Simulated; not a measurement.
# FeCo$_{3}$: what the fields show

Input file:

```
crystal:
  lattice:
    - [2.4976351096, 0.0, 0.0]
    - [0.0, 2.4976351096, 0.0]
    - [0.0, 0.0, 7.140009502]
  atoms:
    - { symbol: Fe, position: [0.0, 0.0, 0.0], spin: 2.82 }
    - { symbol: Co, position: [0.5, 0.5, 0.7309901038], spin: 1.86 }
    - { symbol: Co, position: [0.0, 0.0, 0.5], spin: 1.92 }
    - { symbol: Co, position: [0.5, 0.5, 0.2690098962], spin: 1.86 }
basis:
  ecutwfc: 520.0
kpoints:
  mp_grid: { grid: [16, 16, 6] }
hamiltonian:
  xc: pbe
  pseudopotentials: { kind: paw, paw: { folder: soft_1 } }
scf:
  occupations: { method: gaussian, width: 0.15 }
output:
  forces: true
  stress: true
  eigenvalues: true
  populations: true
  write_density: true
  write_potential: true
  elf: true
  volumetric_format: npy
magnetization:
  spin_polarized: true
```

Run with:

```sh
dft run input.yaml --threads 4 --pin off --max-ram 8192MiB --backend cpu --events-out ev --progress --plain --runs-dir out
```

Below, planes, directions and counts refer to the conventional cell (a = 2.50 Å, b = 2.50 Å, c = 7.14 Å, α = 90.00°, β = 90.00°, γ = 90.00°).

Space group P4/mmm; a point of a scan over the structure, not its minimum; a structure from a database of computed crystals, not necessarily the ambient phase; changed on purpose from its base cell (shift of Co2 along [0 0 1], its symmetry partners moved alike: -0.083 A in the relaxed cell; volume per atom at fixed shape 11.1352); not relaxed (largest force 0.8 eV/Å); the SCF solution may not be the lowest one; PAW files of the earlier set (soft_1); spin-polarised.

All numbers below come from an electronic-structure code, DFT PBE, scalar-relativistic, plane waves, PAW.

Core electrons are frozen (PAW), and the valence fields are smoothed inside the atomic spheres.

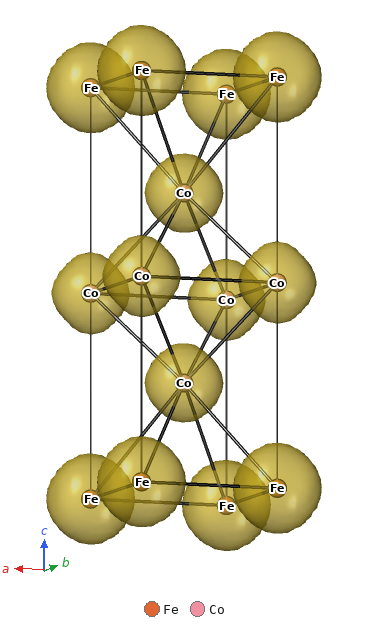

Figure 1. Isosurface of the magnetisation density (up minus down) at +0.3 e/Å³ (yellow), seen at an oblique angle. Sticks mark near contacts.

**Which atoms carry the moments, and with what signs?**

The spin density sits on Fe: +2.7 μB; Co: +1.7 μB (×3) in one cell of 4 atoms: parallel moments (a ferromagnetic arrangement) in this solution. The cell of the calculation (4 atoms) carries 7.5 μB of net spin moment.

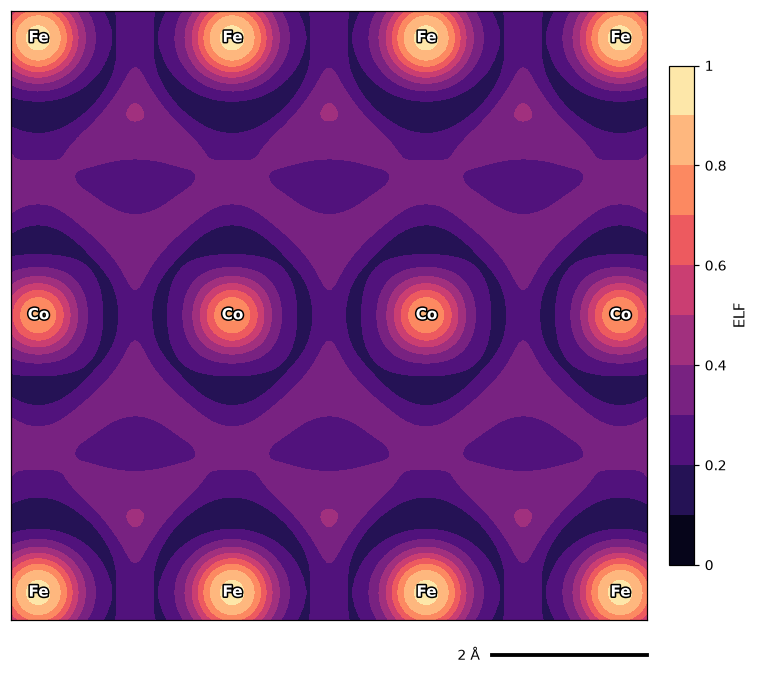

Figure 2. Electron localisation function on the (010) plane of the conventional cell.

**What do the fields say about this system?**

- Atoms in the plane: Fe and Co.
- Fe–Fe (2.50 Å): the ELF is about 0.25 at the midpoint (no localised pair shows between them).
- Co–Co (2.50 Å): the ELF is about 0.25 at the midpoint: no localised pair shows between them.
- The features right at Fe and Co lie inside the PAW spheres, where the map follows smoothed inner orbitals and isn't to be read closely.

Cost: the PBE single point behind this (4 atoms in its input) took 30 s of wall time on 4 threads of Arm Neoverse V1, with a peak memory of 0.98 GiB. The host was shared with other jobs. The program was a development build.
